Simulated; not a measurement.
# CmCl3: which magnetic order is lowest, part 2 of 2

Wanted: the moments of CmCl3 and the energy of each order that was tried.

Plane-wave spin-polarised DFT; first run at LDA with U = 3 eV on Cm f; each input names its own settings.

So far, largest site moment (μB): step 2 (start 1: ferro ++) 6.76; step 3 (order 2, typed as antiferro q=(0,0,1/2) +−+−) 6.75.

In doubt: an open 5f shell, unless half filled, can sit in one of many states (steps 4, 5, 6, 7), so energies may not be the lowest and differences between runs may mislead.

### Step 4. Order 3, typed as antiferro +−

Level of this step: LDA with U = 3 eV on Cm f; plane-wave spin-polarised DFT, collinear, default PAW files, self-consistent single point.

The density is converged from the given moments; the state reached depends on that start.

The shells start from the occupation matrices of the lowest run so far, in the hope that the orders share one orbital state.

The input, input.yaml:

```yaml
crystal:
  lattice:
    - [7.3743, 0.0, 0.0]
    - [-3.68715, 6.3863311351, 0.0]
    - [0.0, 0.0, 4.185]
  atoms:
    - { symbol: Cm, position: [0.3333333333, 0.6666666667, 0.25], spin: 7.0 }
    - { symbol: Cm, position: [0.6666666667, 0.3333333333, 0.75], spin: -7.0 }
    - { symbol: Cl, position: [0.3882, 0.3018, 0.25] }
    - { symbol: Cl, position: [0.0864, 0.3882, 0.75] }
    - { symbol: Cl, position: [0.6982, 0.0864, 0.25] }
    - { symbol: Cl, position: [0.6118, 0.6982, 0.75] }
    - { symbol: Cl, position: [0.9136, 0.6118, 0.25] }
    - { symbol: Cl, position: [0.3018, 0.9136, 0.75] }
magnetization:
  spin_polarized: true
kpoints:
  mp_grid: { grid: [6, 6, 8] }
hamiltonian:
  xc: lda
  hubbard:
    occupation_matrices:
      a0_more:
        matrix:
          - [0.998, 0.0, 0.0, 0.0, 0.0, 0.0, 0.0]
          - [0.0, 0.998, 0.0, 0.0, 0.0, 0.0, 0.0]
          - [0.0, 0.0, 0.998, 0.0, 0.0, 0.0, 0.0]
          - [0.0, 0.0, 0.0, 0.998, 0.0, 0.0, 0.0]
          - [0.0, 0.0, 0.0, 0.0, 0.998, 0.0, 0.0]
          - [0.0, 0.0, 0.0, 0.0, 0.0, 0.998, 0.0]
          - [0.0, 0.0, 0.0, 0.0, 0.0, 0.0, 0.998]
      a0_less:
        matrix:
          - [0.0092, 0.0, 0.0, 0.0, 0.0, 0.0, 0.0]
          - [0.0, 0.0228, 0.0, 0.0, 0.0, 0.0, 0.0]
          - [0.0, 0.0, 0.0228, 0.0, 0.0, 0.0, 0.0]
          - [0.0, 0.0, 0.0, 0.0176, 0.0, 0.0, 0.0]
          - [0.0, 0.0, 0.0, 0.0, 0.0176, 0.0, 0.0]
          - [0.0, 0.0, 0.0, 0.0, 0.0, 0.0201, 0.0054]
          - [0.0, 0.0, 0.0, 0.0, 0.0, 0.0054, 0.0097]
      a1_more:
        matrix:
          - [0.998, 0.0, 0.0, 0.0, 0.0, 0.0, 0.0]
          - [0.0, 0.998, 0.0, 0.0, 0.0, 0.0, 0.0]
          - [0.0, 0.0, 0.998, 0.0, 0.0, 0.0, 0.0]
          - [0.0, 0.0, 0.0, 0.998, 0.0, 0.0, 0.0]
          - [0.0, 0.0, 0.0, 0.0, 0.998, 0.0, 0.0]
          - [0.0, 0.0, 0.0, 0.0, 0.0, 0.998, 0.0]
          - [0.0, 0.0, 0.0, 0.0, 0.0, 0.0, 0.998]
      a1_less:
        matrix:
          - [0.0092, 0.0, 0.0, 0.0, 0.0, 0.0, 0.0]
          - [0.0, 0.0228, 0.0, 0.0, 0.0, 0.0, 0.0]
          - [0.0, 0.0, 0.0228, 0.0, 0.0, 0.0, 0.0]
          - [0.0, 0.0, 0.0, 0.0176, 0.0, 0.0, 0.0]
          - [0.0, 0.0, 0.0, 0.0, 0.0176, 0.0, 0.0]
          - [0.0, 0.0, 0.0, 0.0, 0.0, 0.0201, 0.0054]
          - [0.0, 0.0, 0.0, 0.0, 0.0, 0.0054, 0.0097]
    sites:
      - { site: 0, l: f, u_eff: 3.0, starting_ns: [{ spin: up, occupation_matrix: a0_more }, { spin: down, occupation_matrix: a0_less }] }
      - { site: 1, l: f, u_eff: 3.0, starting_ns: [{ spin: up, occupation_matrix: a1_less }, { spin: down, occupation_matrix: a1_more }] }
    projectors: ortho-atomic
scf:
  occupations: { method: fermi_dirac, width: 0.05 }
  lower_state_search: "off"
checkpoint:
  write: ground.run
  compress: false
  write_wavefunctions: false
  write_every: 100000
```

The run is started by

```bash
$ dft run input.yaml --threads 4 --pin off --max-ram 15360MiB --backend cpu --events-out ev --progress --plain --runs-dir out
```

Numbers of over 12 decimals in the logs are rounded to 6 here.

The program printed:

```text
[...]
Crystal: 8 atoms, lattice volume = 197.091 Å³
Basis set: ecut = 420 eV, 3853 PW (Γ)
Bands: 56, of which v1, the nominal top of the filled ones, is band 39 counted from 1 (38 counted from 0)
Symmetry: 6 space group operations
[...]
k-points: 40 of 288 (time reversal used)
[...]
Starting moments: Σ|m| = 14 μB on 2 of 8 sites
[...]
Free energy (F): -37844.594608 eV
[...]
Internal energy: -37844.594608 eV  (E = F + TS)
E sigma→0 (E₀):  -37844.594608 eV
Fermi energy:    7.185101 eV
[...]
--- Specified on-site occupations, and those of the state reported ---
  electrons in the specified blocks: 14.2116 specified, 14.2212 found
[...]
Occupation matrices written to <dir>
[key lines of the parts left out:]
SCF converged after 12 iterations
Magnetization: 0.0000 μB (39.0000 up, 39.0000 down)
```

Run time: 32 s. Hardware: 4 threads of Arm Neoverse V1, shared host; peak memory 1.1 GiB.

Site moment by atom:

| atom | site moment (μB) |
| --- | --- |
| Cm1 | 6.75 |
| Cm2 | -6.75 |
| Cl3 | 0.00 |
| Cl4 | 0.00 |
| Cl5 | 0.00 |
| Cl6 | 0.00 |
| Cl7 | 0.00 |
| Cl8 | 0.00 |

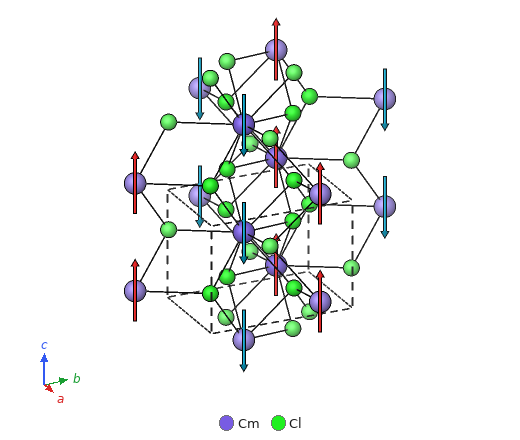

Site moment as arrows, the longest 6.75 μB. Up and down stand for the sign. Arrows give size and sign along the axis of quantisation, drawn up and down the page. The two directions have two colours. 1×1×2 cells are drawn. Some periodic images of atoms are drawn too.

The run ends antiferromagnetic, with moments up to 6.75 μB, 0.663 meV an atom above the first run in free energy.

### Step 5. Run 4 (antiferro q=(0,1/2,0) +−+−)

A self-consistent run from these starting moments shows which magnetic state they lead to.

To compare like with like, the orbital state of the lowest run so far is carried over.

This order needs a doubled cell of 16 atoms.

input.yaml, as its differences from that of step 4:

```diff
@@ -3,13 +3,21 @@
     - [7.3743, 0.0, 0.0]
-    - [-3.68715, 6.3863311351, 0.0]
+    - [-7.3743, 12.7726622702, 0.0]
     - [0.0, 0.0, 4.185]
   atoms:
-    - { symbol: Cm, position: [0.3333333333, 0.6666666667, 0.25], spin: 7.0 }
-    - { symbol: Cm, position: [0.6666666667, 0.3333333333, 0.75], spin: -7.0 }
-    - { symbol: Cl, position: [0.3882, 0.3018, 0.25] }
-    - { symbol: Cl, position: [0.0864, 0.3882, 0.75] }
-    - { symbol: Cl, position: [0.6982, 0.0864, 0.25] }
-    - { symbol: Cl, position: [0.6118, 0.6982, 0.75] }
-    - { symbol: Cl, position: [0.9136, 0.6118, 0.25] }
-    - { symbol: Cl, position: [0.3018, 0.9136, 0.75] }
+    - { symbol: Cm, position: [0.3333333333, 0.3333333334, 0.25], spin: 7.0 }
+    - { symbol: Cm, position: [0.3333333333, 0.8333333333, 0.25], spin: -7.0 }
+    - { symbol: Cm, position: [0.6666666667, 0.1666666666, 0.75], spin: 7.0 }
+    - { symbol: Cm, position: [0.6666666667, 0.6666666666, 0.75], spin: -7.0 }
+    - { symbol: Cl, position: [0.3882, 0.1509, 0.25] }
+    - { symbol: Cl, position: [0.3882, 0.6509, 0.25] }
+    - { symbol: Cl, position: [0.0864, 0.1941, 0.75] }
+    - { symbol: Cl, position: [0.0864, 0.6941, 0.75] }
+    - { symbol: Cl, position: [0.6982, 0.0432, 0.25] }
+    - { symbol: Cl, position: [0.6982, 0.5432, 0.25] }
+    - { symbol: Cl, position: [0.6118, 0.3491, 0.75] }
+    - { symbol: Cl, position: [0.6118, 0.8491, 0.75] }
+    - { symbol: Cl, position: [0.9136, 0.3059, 0.25] }
+    - { symbol: Cl, position: [0.9136, 0.8059, 0.25] }
+    - { symbol: Cl, position: [0.3018, 0.4568, 0.75] }
+    - { symbol: Cl, position: [0.3018, 0.9568, 0.75] }
 magnetization:
@@ -17,3 +25,3 @@
 kpoints:
-  mp_grid: { grid: [6, 6, 8] }
+  mp_grid: { grid: [6, 3, 8] }
 hamiltonian:
@@ -60,3 +68,5 @@
       - { site: 0, l: f, u_eff: 3.0, starting_ns: [{ spin: up, occupation_matrix: a0_more }, { spin: down, occupation_matrix: a0_less }] }
-      - { site: 1, l: f, u_eff: 3.0, starting_ns: [{ spin: up, occupation_matrix: a1_less }, { spin: down, occupation_matrix: a1_more }] }
+      - { site: 1, l: f, u_eff: 3.0, starting_ns: [{ spin: up, occupation_matrix: a0_less }, { spin: down, occupation_matrix: a0_more }] }
+      - { site: 2, l: f, u_eff: 3.0, starting_ns: [{ spin: up, occupation_matrix: a1_more }, { spin: down, occupation_matrix: a1_less }] }
+      - { site: 3, l: f, u_eff: 3.0, starting_ns: [{ spin: up, occupation_matrix: a1_less }, { spin: down, occupation_matrix: a1_more }] }
     projectors: ortho-atomic
```

The program printed:

```text
[...]
Crystal: 16 atoms, lattice volume = 394.183 Å³
Basis set: ecut = 420 eV, 7679 PW (Γ)
Bands: 111, of which v1, the nominal top of the filled ones, is band 78 counted from 1 (77 counted from 0)
Symmetry: 4 space group operations
[...]
k-points: 50 of 144
[...]
Starting moments: Σ|m| = 28 μB on 4 of 16 sites
[...]
Free energy (F): -75689.196458 eV
[...]
Internal energy: -75689.196458 eV  (E = F + TS)
E sigma→0 (E₀):  -75689.196458 eV
Fermi energy:    7.175163 eV
[...]
--- Specified on-site occupations, and those of the state reported ---
  electrons in the specified blocks: 28.4232 specified, 28.4420 found
[...]
Occupation matrices written to <dir>
[key lines of the parts left out:]
SCF converged after 12 iterations
Magnetization: 0.0000 μB (78.0000 up, 78.0000 down)
```

Wall time 2.3 min (4 threads); peak memory 3.8 GiB.

The run ends antiferromagnetic, with moments up to 6.75 μB, 0.211 meV an atom above the first run in free energy.

### Step 6. Run 5 (antiferro q=(0,1/2,0) +−−+)

The shells start from the occupation matrices of the lowest run so far, in the hope that the orders share one orbital state.

The cell is doubled to 16 atoms to hold this order.

input.yaml, as its differences from that of step 5:

```diff
@@ -8,4 +8,4 @@
     - { symbol: Cm, position: [0.3333333333, 0.8333333333, 0.25], spin: -7.0 }
-    - { symbol: Cm, position: [0.6666666667, 0.1666666666, 0.75], spin: 7.0 }
-    - { symbol: Cm, position: [0.6666666667, 0.6666666666, 0.75], spin: -7.0 }
+    - { symbol: Cm, position: [0.6666666667, 0.1666666666, 0.75], spin: -7.0 }
+    - { symbol: Cm, position: [0.6666666667, 0.6666666666, 0.75], spin: 7.0 }
     - { symbol: Cl, position: [0.3882, 0.1509, 0.25] }
@@ -69,4 +69,4 @@
       - { site: 1, l: f, u_eff: 3.0, starting_ns: [{ spin: up, occupation_matrix: a0_less }, { spin: down, occupation_matrix: a0_more }] }
-      - { site: 2, l: f, u_eff: 3.0, starting_ns: [{ spin: up, occupation_matrix: a1_more }, { spin: down, occupation_matrix: a1_less }] }
-      - { site: 3, l: f, u_eff: 3.0, starting_ns: [{ spin: up, occupation_matrix: a1_less }, { spin: down, occupation_matrix: a1_more }] }
+      - { site: 2, l: f, u_eff: 3.0, starting_ns: [{ spin: up, occupation_matrix: a1_less }, { spin: down, occupation_matrix: a1_more }] }
+      - { site: 3, l: f, u_eff: 3.0, starting_ns: [{ spin: up, occupation_matrix: a1_more }, { spin: down, occupation_matrix: a1_less }] }
     projectors: ortho-atomic
```

The program printed:

```text
[...]
Crystal: 16 atoms, lattice volume = 394.183 Å³
Basis set: ecut = 420 eV, 7679 PW (Γ)
Bands: 111, of which v1, the nominal top of the filled ones, is band 78 counted from 1 (77 counted from 0)
Symmetry: 4 space group operations
[...]
k-points: 50 of 144
[...]
Starting moments: Σ|m| = 28 μB on 4 of 16 sites
[...]
Free energy (F): -75689.192922 eV
[...]
Internal energy: -75689.192922 eV  (E = F + TS)
E sigma→0 (E₀):  -75689.192922 eV
Fermi energy:    7.178999 eV
[...]
--- Specified on-site occupations, and those of the state reported ---
  electrons in the specified blocks: 28.4232 specified, 28.4423 found
[...]
Occupation matrices written to <dir>
[key lines of the parts left out:]
SCF converged after 13 iterations
Magnetization: 0.0000 μB (78.0000 up, 78.0000 down)
```

The job ended after 2.7 min (4 threads; peak memory 4 GiB; 11 min of CPU time).

The run ends antiferromagnetic, with moments up to 6.75 μB, 0.432 meV an atom above the first run in free energy.

### Step 7. Start 6: ferro ++

The same order again, its shells started from the orbital state of the lowest run.

The input, input.yaml:

```yaml
crystal:
  lattice:
    - [7.3743, 0.0, 0.0]
    - [-3.68715, 6.3863311351, 0.0]
    - [0.0, 0.0, 4.185]
  atoms:
    - { symbol: Cm, position: [0.3333333333, 0.6666666667, 0.25], spin: 7.0 }
    - { symbol: Cm, position: [0.6666666667, 0.3333333333, 0.75], spin: 7.0 }
    - { symbol: Cl, position: [0.3882, 0.3018, 0.25] }
    - { symbol: Cl, position: [0.0864, 0.3882, 0.75] }
    - { symbol: Cl, position: [0.6982, 0.0864, 0.25] }
    - { symbol: Cl, position: [0.6118, 0.6982, 0.75] }
    - { symbol: Cl, position: [0.9136, 0.6118, 0.25] }
    - { symbol: Cl, position: [0.3018, 0.9136, 0.75] }
magnetization:
  spin_polarized: true
kpoints:
  mp_grid: { grid: [6, 6, 8] }
hamiltonian:
  xc: lda
  hubbard:
    occupation_matrices:
      a0_more:
        matrix:
          - [0.998, 0.0, 0.0, 0.0, 0.0, 0.0, 0.0]
          - [0.0, 0.998, 0.0, 0.0, 0.0, 0.0, 0.0]
          - [0.0, 0.0, 0.998, 0.0, 0.0, 0.0, 0.0]
          - [0.0, 0.0, 0.0, 0.998, 0.0, 0.0, 0.0]
          - [0.0, 0.0, 0.0, 0.0, 0.998, 0.0, 0.0]
          - [0.0, 0.0, 0.0, 0.0, 0.0, 0.998, 0.0]
          - [0.0, 0.0, 0.0, 0.0, 0.0, 0.0, 0.998]
      a0_less:
        matrix:
          - [0.0092, 0.0, 0.0, 0.0, 0.0, 0.0, 0.0]
          - [0.0, 0.0228, 0.0, 0.0, 0.0, 0.0, 0.0]
          - [0.0, 0.0, 0.0228, 0.0, 0.0, 0.0, 0.0]
          - [0.0, 0.0, 0.0, 0.0176, 0.0, 0.0, 0.0]
          - [0.0, 0.0, 0.0, 0.0, 0.0176, 0.0, 0.0]
          - [0.0, 0.0, 0.0, 0.0, 0.0, 0.0201, 0.0054]
          - [0.0, 0.0, 0.0, 0.0, 0.0, 0.0054, 0.0097]
      a1_more:
        matrix:
          - [0.998, 0.0, 0.0, 0.0, 0.0, 0.0, 0.0]
          - [0.0, 0.998, 0.0, 0.0, 0.0, 0.0, 0.0]
          - [0.0, 0.0, 0.998, 0.0, 0.0, 0.0, 0.0]
          - [0.0, 0.0, 0.0, 0.998, 0.0, 0.0, 0.0]
          - [0.0, 0.0, 0.0, 0.0, 0.998, 0.0, 0.0]
          - [0.0, 0.0, 0.0, 0.0, 0.0, 0.998, 0.0]
          - [0.0, 0.0, 0.0, 0.0, 0.0, 0.0, 0.998]
      a1_less:
        matrix:
          - [0.0092, 0.0, 0.0, 0.0, 0.0, 0.0, 0.0]
          - [0.0, 0.0228, 0.0, 0.0, 0.0, 0.0, 0.0]
          - [0.0, 0.0, 0.0228, 0.0, 0.0, 0.0, 0.0]
          - [0.0, 0.0, 0.0, 0.0176, 0.0, 0.0, 0.0]
          - [0.0, 0.0, 0.0, 0.0, 0.0176, 0.0, 0.0]
          - [0.0, 0.0, 0.0, 0.0, 0.0, 0.0201, 0.0054]
          - [0.0, 0.0, 0.0, 0.0, 0.0, 0.0054, 0.0097]
    sites:
      - { site: 0, l: f, u_eff: 3.0, starting_ns: [{ spin: up, occupation_matrix: a0_more }, { spin: down, occupation_matrix: a0_less }] }
      - { site: 1, l: f, u_eff: 3.0, starting_ns: [{ spin: up, occupation_matrix: a1_more }, { spin: down, occupation_matrix: a1_less }] }
    projectors: ortho-atomic
scf:
  occupations: { method: fermi_dirac, width: 0.05 }
  lower_state_search: "off"
checkpoint:
  write: ground.run
  compress: false
  write_wavefunctions: false
  write_every: 100000
```

The program printed:

```text
[...]
Crystal: 8 atoms, lattice volume = 197.091 Å³
Basis set: ecut = 420 eV, 3853 PW (Γ)
Bands: 56, of which v1, the nominal top of the filled ones, is band 39 counted from 1 (38 counted from 0)
Symmetry: 12 space group operations
[...]
k-points: 40 of 288
[...]
Starting moments: Σ|m| = 14 μB on 2 of 8 sites
[...]
Free energy (F): -37844.599914 eV
[...]
Internal energy: -37844.599914 eV  (E = F + TS)
E sigma→0 (E₀):  -37844.599914 eV
Fermi energy:    7.175369 eV
[...]
--- Specified on-site occupations, and those of the state reported ---
  electrons in the specified blocks: 14.2116 specified, 14.2209 found
[...]
Occupation matrices written to <dir>
[key lines of the parts left out:]
SCF converged after 12 iterations
Magnetization: 14.0000 μB (46.0000 up, 32.0000 down)
```

Run time: 20 s. Hardware: 4 threads; peak memory 1.1 GiB; 76 s of CPU time.

The run ends ferromagnetic, with moments up to 6.76 μB.

It ends on the same state as the earlier run of this order.

### Step 8. Energies of the orders

Lowest of the starts tried; no proof of the ground state. Ranking, by row:

| typed order | final state | order kept | energy over the lowest (meV an atom) | energy (meV a magnetic atom) | largest moment (μB) | net moment (μB a cell) | atoms |
| --- | --- | --- | --- | --- | --- | --- | --- |
| antiferro q=(0,0,1/2) +-+- | antiferromagnetic | yes | 0 | 0 | 6.753 | 0 | 16 |
| ferro ++ | ferromagnetic | yes | 0.114 | 0.455 | 6.756 | 14 | 8 |
| antiferro q=(0,1/2,0) +-+- | antiferromagnetic | yes | 0.325 | 1.298 | 6.755 | 0 | 16 |
| antiferro q=(0,1/2,0) +--+ | antiferromagnetic | yes | 0.545 | 2.182 | 6.753 | 0 | 16 |
| antiferro +- | antiferromagnetic | yes | 0.777 | 3.108 | 6.752 | 0 | 8 |

### Step 9. Check by the couplings

Couplings from a run on the lowest state (constrained moments), the nearest shells, then any above a tenth of the largest J:

| pair | distance (Å) | mean J (meV) | range within the shell (meV) |
| --- | --- | --- | --- |
| Cm–Cm | 4.18 | -0.449 | 0 |
| Cm–Cm | 4.74 | 0.228 | 0.022 |
| Cm–Cm | 7.37 | -0.00385 | 0 |
| Cm–Cm | 7.59 | 0.00334 | 0 |
| Cm–Cm | 8.37 | -0.00391 | 0 |
| Cm–Cm | 8.48 | -0.00139 | 0 |
| Cm–Cm | 8.77 | 3.0e-5 | 0 |
| Cm–Cm | 10.58 | -1.5e-5 | 0 |

With E = −Σ J e·e over ordered pairs, summed pair by pair out to 11.30 Å, the orders cost (meV a magnetic atom):

| typed order | self-consistent | from the couplings |
| --- | --- | --- |
| antiferro q=(0,0,1/2) +-+- | 0.0 | 0.0 |
| ferro ++ | 0.5 | 0.5 |
| antiferro q=(0,1/2,0) +-+- | 1.3 | 1.4 |
| antiferro q=(0,1/2,0) +--+ | 2.2 | 2.3 |
| antiferro +- | 3.1 | 3.3 |

### Step 10. What came out

* lowest state found: antiferromagnetic (typed antiferro q=(0,0,1/2) +−+−)
* largest site moment in that state: 6.75 μB
* net moment a cell in that state: 0 μB
* next state: ferromagnetic, 0.455 meV a magnetic atom higher

**Reading.** Of the runs that finished, the antiferromagnetic state from the start «antiferro q=(0,0,1/2) +−+−» lies lowest, with moments up to 6.75 μB, 0.46 meV a magnetic atom below the next, a ferromagnetic state. The two lowest states lie so close that the mesh, the functional or spin–orbit coupling could swap them. The moments on Cm change by no more than 1 % between the orders, so they keep their size. A coupling run on the lowest state with moments reads a negative rotation (-0.71 meV a cell at q = (0.00, 0.00, 0.25) of its cell, a point of a coarse mesh), so another order, collinear or not, may lie lower; for orders in the ranking the self-consistent energies outweigh this reading. The couplings rank the orders as the self-consistent runs do; the largest miss is 0.175 meV, on an order at 3.11 meV.

Caveats: Only 5 distinct end states were reached, which is no proof of the ground state: further patterns and wavevectors are not in the ranking. The cell is a database entry; whether it is the phase that this substance takes at low temperature was not checked, so the results belong to this structure alone. The program's own search for lower states was off in the run that this rests on. Open f shells have many stationary orbital fillings and no spin–orbit coupling acts here, so the state need not be the lowest and spin-only moments miss the orbital part.

[Logs and program files are shortened in this print: banners, set-up blocks, solver, clock and traceback lines can be left out without a mark of their own.]

[Logs are printed without paths, hosts, clocks, repeated set-up lines and the standing remarks that a program may print on its own settings, such as how far it seeks lower states.]

[Hosts, paths, dates, database ids (printed as entryN), source tags and the programs' standing remarks are cut or masked in the printed files.]

[Where a cell is said to come from a database of computed structures, the database is the Materials Project.]
